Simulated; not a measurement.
**Fr²⁺: atomic calculation**

Fr²⁺ (Z = 87, 85 electrons) in the configuration [Xe] 4f14 5d10 6s2 6p5. Computed at this level: scalar-relativistic Kohn-Sham, PBE, spin-unpolarised, spherical densities, point nucleus (the in-house radial solver).

Summary:

- outcome: converged
- total energy: −24257.6419 hartree
- kinetic energy: 27952.9349 hartree
- electron–nucleus energy: −60907.4587 hartree
- Hartree energy: 9124.2752 hartree
- exchange–correlation energy: −427.393260 hartree
- radius at density 0.001 e/bohr³: 3.97 bohr
- SCF iterations: 15
- hardware: 1 CPU thread, shared host

Input file:
```
Z 87
configuration [Hg] 6p5
relativity scalar-relativistic
functional pbe,pbe
spin unpolarised
nucleus point
c 137.035999084
```

Energies in input and log are in hartree, lengths in bohr.

Log:
```
1s      1   2.0000       -3727.73111417
2s      1   2.0000        -682.42265376
2p      1   6.0000        -576.66141087
3s      1   2.0000        -168.78429592
3p      1   6.0000        -138.99205774
3d      1  10.0000        -110.98484868
4s      1   2.0000         -41.28976592
4p      1   6.0000         -31.54327477
4d      1  10.0000         -21.00742115
4f      1  14.0000          -9.57103504
5s      1   2.0000          -8.74564852
5p      1   6.0000          -5.86945448
5d      1  10.0000          -2.70903491
6s      1   2.0000          -1.61202117
6p      1   5.0000          -0.98539076
Etot -24257.641880109157
Ekin 27952.934913223376
Encl -60907.45872755808
Eh 9124.27519413735
Exc -427.39325991180635
err 2.3408695425966225e-09
it 15
```

Slater integrals of the outer shells (hartree):

```
 integral   value
F0(6p,6p)  0.4192
F2(6p,6p)  0.2296
F0(6p,6s)  0.4589
G1(6p,6s)  0.2866
F0(6p,5d)  0.5126
F2(6p,5d)  0.1677
G1(6p,5d)  0.0549
G3(6p,5d)  0.0502
F0(6p,5p)  0.5249
F2(6p,5p)  0.1379
G0(6p,5p)  0.0235
G2(6p,5p)  0.0322
F0(6s,6s)  0.5186
F0(6s,5d)  0.6117
```

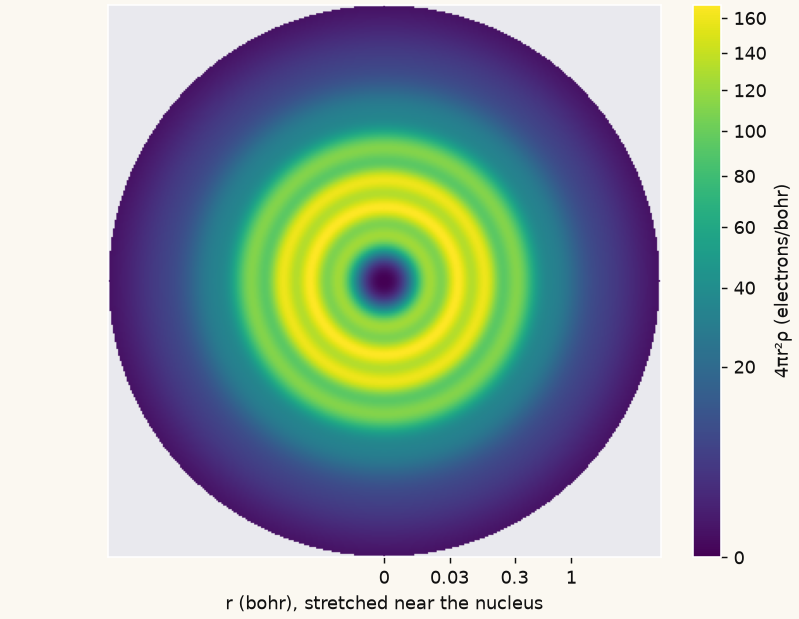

**Figure 1.** The radial density 4πr²ρ as a disc about the nucleus, with the radius drawn as r to the power 0.3. There are 4 maxima, at r = 0.00956, 0.0459, 0.128 and 0.320 bohr, parted by minima at 0.0189, 0.0809 and 0.227 bohr, inside which lie 1.9, 10.9 and 30.0 electrons. The configuration has 6 principal shells, so not every shell has a maximum of its own.

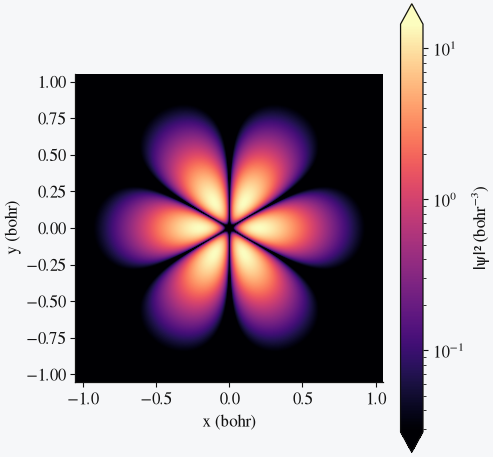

**Figure 2.** The 4f(x(x²−3y²)) orbital. In the xy plane through the nucleus, the colour gives |ψ|² on a logarithmic scale. The radial function comes from the spherical calculation and is multiplied by a real spherical harmonic; the overall sign is chosen so that the largest lobe of P(r) is positive; at the scalar-relativistic level it is the large component. It has three nodal planes that hold the z axis and no radial node. The maximum of P² lies at 0.314 bohr, ⟨r⟩ = 0.397 bohr, 90 % of the charge lies within 0.622 bohr, and the eigenvalue is −260.4 eV, with 14 electrons in the shell.

The run behind this needed 0.18 s on one thread (processor not recorded).
